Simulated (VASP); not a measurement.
# CeSiPt3 with PBE + U: from relaxation to properties

What structure and properties does PBE + U give CeSiPt3, and how near are they to the measured ones? The steps: magnetic order: ferromagnetic, magnetic order: antiferromagnetic, q = (0, 0, 1/2), magnetic order: antiferromagnetic, q = (1/2, 1/2, 1/2), magnetic order: antiferromagnetic, q = (1/2, 1/2, 0), the orders side by side, full relaxation (PBE + U), density, ELF and potential (PBE + U), band structure (PBE + U), total and projected DOS (PBE + U), vibrations at Γ (PBE + U) and ionic relaxation at fixed cell (PBE + U), changed input. The start is a computed cell from the Materials Project.

Calculated with VASP 6.6.1; PBE, DFT+U (Ce f 7 eV), spin-polarised from a ferromagnetic start (one magnetic atom a cell); plane waves and PAW (Ce, Si, Pt), in the first sound run; inputs show where later runs differ.

**Measured values to reproduce.**

For CePt3Si, tetragonal CePt3B type (literature value), “Magnetic phase diagram of CePt3B1-xSix” (2012, arxiv:1210.6489) quotes earlier work: lattice constant a 4.072 Å [literature value quoted in the introduction]; lattice constant c 5.442 Å [literature value quoted in the introduction].

**1. Set-up**

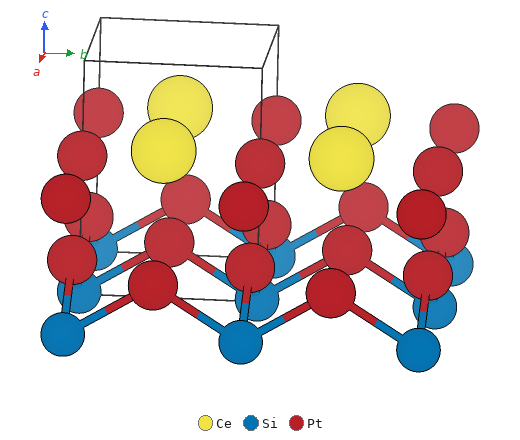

The starting structure, seen slightly off an axis (cerium yellow, silicon blue, platinum red). 2×2×1 cells are drawn. Bonds to atoms that aren't drawn are left out. Some periodic images of atoms are drawn too.

**2. Magnetic order: ferromagnetic**

The properties of a magnet depend on its order, so a few collinear patterns are compared first on the cell as listed, beginning with all moments parallel. PBE, the usual starting point, adds the gradient of the density. A Hubbard U penalises fractional filling of the localised shell, which semilocal functionals favour.

The input, INCAR:

```
SYSTEM = CeSiPt3
PREC = Accurate
ENCUT = 400
EDIFF = 1E-06
NELM = 150
ISMEAR = 1
SIGMA = 0.2
LREAL = .FALSE.
ALGO = Normal
GGA = PE
NBANDS = 32
ISPIN = 2
MAGMOM = 1 0 0 0 0
LDAU = .TRUE.
LDAUTYPE = 2
LDAUL = 3 -1 -1
LDAUU = 7 0 0
LDAUJ = 0 0 0
LDAUPRINT = 1
LASPH = .TRUE.
LMAXMIX = 6
AMIX = 0.2
BMIX = 1E-04
AMIX_MAG = 0.8
BMIX_MAG = 1E-04
LORBIT = 11
LWAVE = .FALSE.
LCHARG = .FALSE.
KPAR = 8
ISIF = 2
```

The input, POSCAR:

```
CeSiPt3
1.0
    4.0768344100      0.0000000000      0.0000000000
    0.0000000000      4.0768344100      0.0000000000
    0.0000000000      0.0000000000      5.4925742800
Ce Si Pt
1 1 3
Direct
    0.5000000000      0.5000000000      0.7217771000
    0.0000000000      0.0000000000      0.0108211200
    0.5000000000      0.0000000000      0.2377544100
    0.0000000000      0.5000000000      0.2377544100
    0.0000000000      0.0000000000      0.5922929500
```

The input, KPOINTS:

```
Automatic mesh
0
Gamma
6 6 4
0 0 0
```

Potentials, in the order of the species: Ce, Si and Pt (PBE family, release 64).

Command:

```
> mpirun -np 8 vasp_std
```

Log:

```text
[banner, memory and clock lines left out]
running    8 mpi-ranks, on    1 nodes
 distrk:  each k-point on    1 cores,    8 groups
 distr:  one band on    1 cores,    1 groups

 POSCAR found type information on POSCAR CeSiPt
 POSCAR found :  3 types and       5 ions
|                                                                             |
|           W    W    AA    RRRRR   N    N  II  N    N   GGGG   !!!           |
|           W    W   A  A   R    R  NN   N  II  NN   N  G    G  !!!           |
|           W    W  A    A  R    R  N N  N  II  N N  N  G       !!!           |
|           W WW W  AAAAAA  RRRRR   N  N N  II  N  N N  G  GGG   !            |
|           WW  WW  A    A  R   R   N   NN  II  N   NN  G    G                |
|           W    W  A    A  R    R  N    N  II  N    N   GGGG   !!!           |
|                                                                             |
|     For optimal performance we recommend to set                             |
|       NCORE = 2 up to number-of-cores-per-socket                            |
|     NCORE specifies how many cores store one orbital (NPAR=cpu/NCORE).      |
|     This setting can greatly improve the performance of VASP for DFT.       |
|     The default, NCORE=1 might be grossly inefficient on modern             |
|     multi-core architectures or massively parallel machines. Do your        |
|     Unfortunately you need to use the default for GW and RPA                |
|     calculations (for HF NCORE is supported but not extensively tested      |
|     yet).                                                                   |
|                                                                             |

 LDA part: xc-table for (Slater+PW92), standard interpolation
 POSCAR, INCAR and KPOINTS ok, starting setup
 FFT: planning ... GRIDC
 FFT: planning ... GRID_SOFT
 FFT: planning ... GRID
 WAVECAR not read
 entering main loop
       N       E                     dE             d eps       ncg     rms          rms(c)
DAV:   1     0.344071362367E+03    0.34407E+03   -0.16751E+04  3848   0.129E+03
DAV:   2     0.720526662847E+01   -0.33687E+03   -0.28661E+03  4592   0.300E+02
DAV:   3    -0.346403276578E+02   -0.41846E+02   -0.39989E+02  5400   0.101E+02
DAV:   4    -0.362350309317E+02   -0.15947E+01   -0.15740E+01  6456   0.206E+01
DAV:   5    -0.363055420646E+02   -0.70511E-01   -0.70415E-01  5592   0.367E+00    0.209E+01
DAV:   6    -0.330068545023E+02    0.32987E+01   -0.89982E+00  5088   0.162E+01    0.126E+01
DAV:   7    -0.325937375630E+02    0.41312E+00   -0.40359E+00  6096   0.137E+01    0.838E+00
DAV:   8    -0.323700965070E+02    0.22364E+00   -0.17089E+00  6704   0.112E+01    0.649E+00
DAV:   9    -0.322775387659E+02    0.92558E-01   -0.33729E-01  5696   0.395E+00    0.352E+00
DAV:  10    -0.322976139503E+02   -0.20075E-01   -0.73576E-02  5952   0.124E+00    0.210E+00
DAV:  11    -0.323391748114E+02   -0.41561E-01   -0.86939E-02  5712   0.248E+00    0.306E+00
DAV:  12    -0.322746104188E+02    0.64564E-01   -0.73882E-02  5976   0.219E+00    0.825E-01
DAV:  13    -0.322868400876E+02   -0.12230E-01   -0.34221E-02  5440   0.165E+00    0.529E-01
DAV:  14    -0.322837329172E+02    0.31072E-02   -0.74796E-03  6048   0.711E-01    0.201E-01
DAV:  15    -0.322851576487E+02   -0.14247E-02   -0.14289E-03  5888   0.244E-01    0.135E-01
DAV:  16    -0.322856605123E+02   -0.50286E-03   -0.52277E-04  6416   0.156E-01    0.896E-02
DAV:  17    -0.322860737602E+02   -0.41325E-03   -0.18377E-04  6168   0.869E-02    0.119E-01
DAV:  18    -0.322861667982E+02   -0.93038E-04   -0.32409E-05  5864   0.487E-02    0.109E-01
DAV:  19    -0.322862129258E+02   -0.46128E-04   -0.26683E-04  5472   0.160E-01    0.254E-02
DAV:  20    -0.322862606263E+02   -0.47700E-04   -0.10157E-04  6984   0.683E-02    0.199E-02
DAV:  21    -0.322862596539E+02    0.97240E-06   -0.54752E-06  4712   0.165E-02
   1 F= -.32286260E+02 E0= -.32290185E+02  d E =0.117770E-01  mag=     0.0002
```

Run time: 27 s. Hardware: 8 MPI ranks of Intel Xeon 6975P-C (Granite Rapids), shared host; peak memory 2.2 GiB.

The logs omit lines about the potential files and the build; timing stands in the text.

From OUTCAR (step 2):

```text
ion  position               nearest neighbor table
   1  0.500  0.500  0.722-   5 2.97   5 2.97   5 2.97   5 2.97
   2  0.000  0.000  0.011-   5 2.30   4 2.39   3 2.39   4 2.39   3 2.39   5 3.19
   3  0.500  0.000  0.238-   2 2.39   2 2.39   5 2.82   5 2.82   4 2.88   4 2.88   4 2.88   4 2.88

  LATTYP: Found a simple tetragonal cell.
 ALAT       =     4.0768344100
 C/A-ratio  =     1.3472645017

 Subroutine GETGRP returns: Found  8 space group operations
 (whereof  8 operations were pure point group operations)

The static configuration has the point symmetry C_4v.

 Found     30 irreducible k-points:

   k-points           NKPTS =     30   k-points in BZ     NKDIM =     30   number of bands    NBANDS=     32

   dimension x,y,z NGX =    28 NGY =   28 NGZ =   36
   dimension x,y,z NGXF=    56 NGYF=   56 NGZF=   72

   ENCUT  =  400.0 eV  29.40 Ry    5.42 a.u.   6.65  6.65  8.96*2*pi/ulx,y,z

   NELECT =      46.0000    total number of electrons

 k-points in reciprocal lattice and weights: Automatic mesh
   0.00000000  0.00000000  0.00000000       0.007
   0.16666667  0.00000000  0.00000000       0.028
   0.33333333  0.00000000  0.00000000       0.028
   0.50000000  0.00000000  0.00000000       0.014
   0.16666667  0.16666667  0.00000000       0.028
   0.33333333  0.16666667  0.00000000       0.056
   0.50000000  0.16666667  0.00000000       0.028
   0.33333333  0.33333333  0.00000000       0.028
   0.50000000  0.33333333  0.00000000       0.028
[...]
0.50000000  0.33333333  0.50000000       0.028
   0.50000000  0.50000000  0.50000000       0.007

atom =   1  type =  1  l = 3

 onsite density matrix

spin component  1

  0.0600 -0.0000 -0.0498 -0.0000  0.0000 -0.0000  0.0000
 -0.0000  0.0126  0.0000  0.0000 -0.0000  0.0000 -0.0000
 -0.0498  0.0000  0.0795  0.0000 -0.0000 -0.0000  0.0000
 -0.0000  0.0000  0.0000  0.0117  0.0000 -0.0000 -0.0000
  0.0000 -0.0000 -0.0000  0.0000  0.0795 -0.0000  0.0498
 -0.0000  0.0000 -0.0000 -0.0000 -0.0000  0.0170 -0.0000
  0.0000 -0.0000  0.0000 -0.0000  0.0498 -0.0000  0.0600

spin component  2

  0.0602 -0.0000 -0.0499 -0.0000  0.0000 -0.0000  0.0000
 -0.0000  0.0126  0.0000  0.0000 -0.0000  0.0000 -0.0000
 -0.0499  0.0000  0.0795  0.0000 -0.0000 -0.0000  0.0000
 -0.0000  0.0000  0.0000  0.0117  0.0000 -0.0000 -0.0000
  0.0000 -0.0000 -0.0000  0.0000  0.0795  0.0000  0.0499
 -0.0000  0.0000 -0.0000 -0.0000  0.0000  0.0170 -0.0000
  0.0000 -0.0000  0.0000 -0.0000  0.0499 -0.0000  0.0602

 occupancies and eigenvectors

  o =  0.0117  v =  0.0000  0.0000  0.0000  0.0000  0.0000  0.0000  0.0000  0.0000  0.0000 -0.0000  1.0000 -0.0000  0.0000  0.0000      0.0000  0.0000  0.0000  0.0000  0.0000  0.0000  0.0000  0.0000  0.0000  0.0000  0.0000  0.0000  0.0000  0.0000
  o =  0.0117  v = -0.0000 -0.0000  0.0000 -1.0000  0.0000 -0.0000 -0.0000  0.0000  0.0000  0.0000  0.0000  0.0000  0.0000  0.0000      0.0000  0.0000  0.0000  0.0000  0.0000  0.0000  0.0000  0.0000  0.0000  0.0000  0.0000  0.0000  0.0000  0.0000
  o =  0.0126  v =  0.0000  0.0000  0.0000  0.0000  0.0000  0.0000  0.0000  0.0000 -1.0000 -0.0000  0.0000  0.0000  0.0000 -0.0000      0.0000  0.0000  0.0000  0.0000  0.0000  0.0000  0.0000  0.0000  0.0000  0.0000  0.0000  0.0000  0.0000  0.0000
  o =  0.0126  v =  0.0000  1.0000  0.0000 -0.0000 -0.0000  0.0000  0.0000  0.0000  0.0000  0.0000  0.0000  0.0000  0.0000  0.0000      0.0000  0.0000  0.0000  0.0000  0.0000  0.0000  0.0000  0.0000  0.0000  0.0000  0.0000  0.0000  0.0000  0.0000
  o =  0.0170  v =  0.0000  0.0000  0.0000  0.0000  0.0000  0.0000  0.0000  0.0000  0.0000 -0.0000 -0.0000  0.0000  1.0000 -0.0000      0.0000  0.0000  0.0000  0.0000  0.0000  0.0000  0.0000  0.0000  0.0000  0.0000  0.0000  0.0000  0.0000  0.0000
  o =  0.0170  v =  0.0000 -0.0000  0.0000 -0.0000 -0.0000  1.0000  0.0000  0.0000  0.0000  0.0000  0.0000  0.0000  0.0000  0.0000      0.0000  0.0000  0.0000  0.0000  0.0000  0.0000  0.0000  0.0000  0.0000  0.0000  0.0000  0.0000  0.0000  0.0000
  o =  0.0190  v =  0.0000  0.0000  0.0000  0.0000  0.0000  0.0000  0.0000 -0.7711  0.0000 -0.6368 -0.0000  0.0000 -0.0000  0.0000      0.0000  0.0000  0.0000  0.0000  0.0000  0.0000  0.0000  0.0000  0.0000  0.0000  0.0000  0.0000  0.0000  0.0000
  o =  0.0190  v =  0.0000  0.0000  0.0000  0.0000  0.0000  0.0000  0.0000  0.0000  0.0000  0.0000  0.0000  0.6368 -0.0000 -0.7711      0.0000  0.0000  0.0000  0.0000  0.0000  0.0000  0.0000  0.0000  0.0000  0.0000  0.0000  0.0000  0.0000  0.0000
  o =  0.0190  v = -0.7722  0.0000 -0.6354  0.0000 -0.0009  0.0000  0.0011  0.0000  0.0000  0.0000  0.0000  0.0000  0.0000  0.0000      0.0000  0.0000  0.0000  0.0000  0.0000  0.0000  0.0000  0.0000  0.0000  0.0000  0.0000  0.0000  0.0000  0.0000
  o =  0.0190  v =  0.0011 -0.0000  0.0009 -0.0000 -0.6354 -0.0000  0.7722  0.0000  0.0000  0.0000  0.0000  0.0000  0.0000  0.0000      0.0000  0.0000  0.0000  0.0000  0.0000  0.0000  0.0000  0.0000  0.0000  0.0000  0.0000  0.0000  0.0000  0.0000
  o =  0.1205  v =  0.6354  0.0000 -0.7722 -0.0000 -0.0000  0.0000 -0.0000  0.0000  0.0000  0.0000  0.0000  0.0000  0.0000  0.0000      0.0000  0.0000  0.0000  0.0000  0.0000  0.0000  0.0000  0.0000  0.0000  0.0000  0.0000  0.0000  0.0000  0.0000
  o =  0.1205  v =  0.0000  0.0000 -0.0000 -0.0000  0.7722  0.0000  0.6354  0.0000  0.0000  0.0000  0.0000  0.0000  0.0000  0.0000      0.0000  0.0000  0.0000  0.0000  0.0000  0.0000  0.0000  0.0000  0.0000  0.0000  0.0000  0.0000  0.0000  0.0000
  o =  0.1207  v =  0.0000  0.0000  0.0000  0.0000  0.0000  0.0000  0.0000  0.6368  0.0000 -0.7711 -0.0000  0.0000 -0.0000  0.0000      0.0000  0.0000  0.0000  0.0000  0.0000  0.0000  0.0000  0.0000  0.0000  0.0000  0.0000  0.0000  0.0000  0.0000
  o =  0.1207  v =  0.0000  0.0000  0.0000  0.0000  0.0000  0.0000  0.0000  0.0000  0.0000 -0.0000 -0.0000 -0.7711 -0.0000 -0.6368      0.0000  0.0000  0.0000  0.0000  0.0000  0.0000  0.0000  0.0000  0.0000  0.0000  0.0000  0.0000  0.0000  0.0000

 average (electrostatic) potential at core
       1 -77.0428       2 -79.6501       3 -64.5008       4 -64.5008       5 -64.5272

 E-fermi :   9.9408

 spin component 1
 k-point     1 :       0.0000    0.0000    0.0000
  band No.  band energies     occupation
    ...
     20       8.1976      1.00000
     21       8.3131      1.00000
     22       9.5404      1.00794
     23       9.8817      0.73850
     24       9.8817      0.73850
     25      10.3190     -0.01119
     26      10.3190     -0.01119
     27      10.5986     -0.00002
     28      10.9947     -0.00000
     29      11.0302     -0.00000
    ...

 k-point     2 :       0.1667    0.0000    0.0000
  band No.  band energies     occupation
    ...
     19       7.8140      1.00000
     20       8.0136      1.00000
     21       8.6345      1.00000
     22       8.6907      1.00000
     23       9.2601      1.00001
     24      10.2065     -0.03403
     25      10.2877     -0.01706
     26      10.4489     -0.00096
     27      10.6611     -0.00000
     28      10.9836     -0.00000
    ...

 k-point     3 :       0.3333    0.0000    0.0000
  band No.  band energies     occupation
    ...
     19       7.3322      1.00000
     20       7.8240      1.00000
     21       7.9228      1.00000
     22       8.5940      1.00000
     23       9.4555      1.00160
     24      10.2384     -0.02818
     25      10.3547     -0.00634
     26      10.4709     -0.00058
     27      10.7072     -0.00000
     28      10.9626     -0.00000
    ...

 k-point     4 :       0.5000    0.0000    0.0000
  band No.  band energies     occupation
    ...
     19       7.4402      1.00000
     20       7.4842      1.00000
     21       7.5720      1.00000
     22       8.6831      1.00000
     23       9.9093      0.63163
     24      10.2564     -0.02409
     25      10.2911     -0.01636
     26      10.3069     -0.01329
     27      10.7131     -0.00000
     28      10.9542     -0.00000
    ...

 k-point     5 :       0.1667    0.1667    0.0000
  band No.  band energies     occupation
    ...
     19       7.7316      1.00000
     20       7.9262      1.00000
     21       8.1484      1.00000
     22       8.8952      1.00000
     23       9.3419      1.00010
     24      10.2250     -0.03099
     25      10.2966     -0.01524
     26      10.3353     -0.00873
     27      10.7255     -0.00000
     28      10.9767     -0.00000
    ...

 k-point     6 :       0.3333    0.1667    0.0000
  band No.  band energies     occupation
    ...
     19       7.4538      1.00000
     20       7.5520      1.00000
     21       7.7929      1.00000
     22       8.9101      1.00000
     23       9.3955      1.00040
     24      10.2206     -0.03181
     25      10.3900     -0.00334
     26      10.4112     -0.00219
     27      10.7946     -0.00000
     28      10.9566     -0.00000
    ...

  Total        0.3801557      0.3801557      1.1995744      0.0000000      0.0000000      0.0000000
  in kB        6.6719072      6.6719072     21.0530817      0.0000000      0.0000000      0.0000000
  external PRESSURE =      11.4656321 kB  Pullay stress =       0.0000000 kB

  energy-cutoff  :      400.00
  volume of cell :       91.29
      direct lattice vectors                 reciprocal lattice vectors
     4.076834410  0.000000000  0.000000000     0.245288354  0.000000000  0.000000000
     0.000000000  4.076834410  0.000000000     0.000000000  0.245288354  0.000000000
     0.000000000  0.000000000  5.492574280     0.000000000  0.000000000  0.182063992

 POSITION                                       TOTAL-FORCE (eV/Angst)
 -----------------------------------------------------------------------------------
      2.03842      2.03842      3.96441         0.000000      0.000000      0.219261
      0.00000      0.00000      0.05944         0.000000     -0.000000     -0.273425
      2.03842      0.00000      1.30588         0.000000     -0.000000      0.151286
      0.00000      2.03842      1.30588         0.000000      0.000000      0.151286
      0.00000      0.00000      3.25321         0.000000     -0.000000     -0.248409
 -----------------------------------------------------------------------------------
    total drift:                                0.000000     -0.000000     -0.000644

  FREE ENERGIE OF THE ION-ELECTRON SYSTEM (eV)
  ---------------------------------------------------
  free  energy   TOTEN  =       -32.2862596539 eV

  energy  without entropy=      -32.2980366741  energy(sigma->0) =      -32.29018533

 total charge
# of ion       s       p       d       f       tot
--------------------------------------------------
    1        2.008   5.740   0.987   0.637   9.372
    2        0.739   0.904   0.000   0.000   1.643
    3        0.685   0.617   8.081   0.000   9.383
    4        0.685   0.617   8.081   0.000   9.383
    5        0.807   0.602   8.125   0.000   9.534
--------------------------------------------------
tot          4.924   8.481  25.272   0.637  39.315

 magnetization (x)
# of ion       s       p       d       f       tot
--------------------------------------------------
    1        0.000   0.000  -0.000  -0.001  -0.001
    2        0.000   0.000   0.000   0.000   0.000
    3        0.000  -0.000   0.000   0.000   0.000
    4        0.000  -0.000   0.000   0.000   0.000
    5        0.000  -0.000   0.000   0.000   0.000
--------------------------------------------------
tot          0.000  -0.000   0.000  -0.001  -0.001

[... 6 further parts left out ...]
```

The k-mesh is coarse for a metal. DFT+U on an f shell has many metastable occupations, and no search among them was made.

Numbers from this step:

```yaml
scf_cycles: 21
electrons: 46
bands: 32
irreducible_k_points: 30
symmetry_operations: 8
free_energy_toten: -32.29 eV
energy_at_zero_smearing: -32.29 eV
fermi_energy: 9.941 eV
pressure: 1.147 GPa
metallic: yes
```

Spin moment in the PAW sphere by atom:

| atom | spin moment in the PAW sphere (μB) |
| --- | --- |
| Ce1 | -0.0010 |
| Si2 | 0.0000 |
| Pt3 | 0.0000 |
| Pt4 | 0.0000 |
| Pt5 | 0.0000 |

Force by atom:

| atom | x (eV/Å) | y (eV/Å) | z (eV/Å) | size |
| --- | --- | --- | --- | --- |
| Ce1 | 0.000 | 0.000 | 0.219 | 0.219 |
| Si2 | 0.000 | 0.000 | -0.273 | 0.273 |
| Pt3 | 0.000 | 0.000 | 0.151 | 0.151 |
| Pt4 | 0.000 | 0.000 | 0.151 | 0.151 |
| Pt5 | 0.000 | 0.000 | -0.248 | 0.248 |

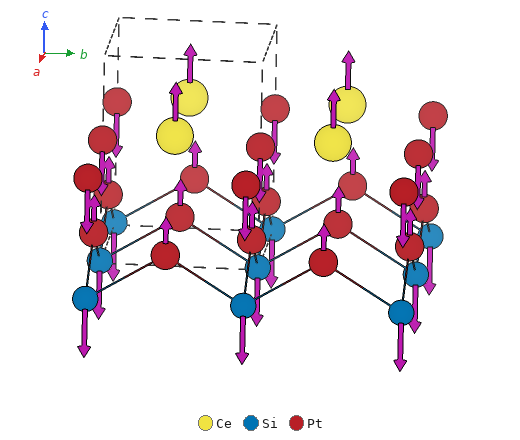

Force as arrows, the longest 0.273 eV/Å. Bonds to atoms that aren't drawn are left out. 2×2×1 cells are drawn. Some periodic images of atoms are drawn too.

The moments fall under 0.1 μB, and the mesh shows no gap.

[end of part 1 of 10]

[Lines on the potential files, build, host, timing and source positions are cut from VASP's logs without a mark.]

[Logs are printed without paths, hosts, clocks, repeated set-up lines and the standing remarks that a program may print on its own settings, such as how far it seeks lower states.]

[Hosts, paths, dates, database ids (printed as entryN), source tags and the programs' standing remarks are cut or masked in the printed files.]

[A measured line is paired with the nearest computed mode of its activity, which favours agreement.]

[In band tables of VASP the shares of atoms and orbitals are scaled to a sum of 1 inside the atoms' spheres.]
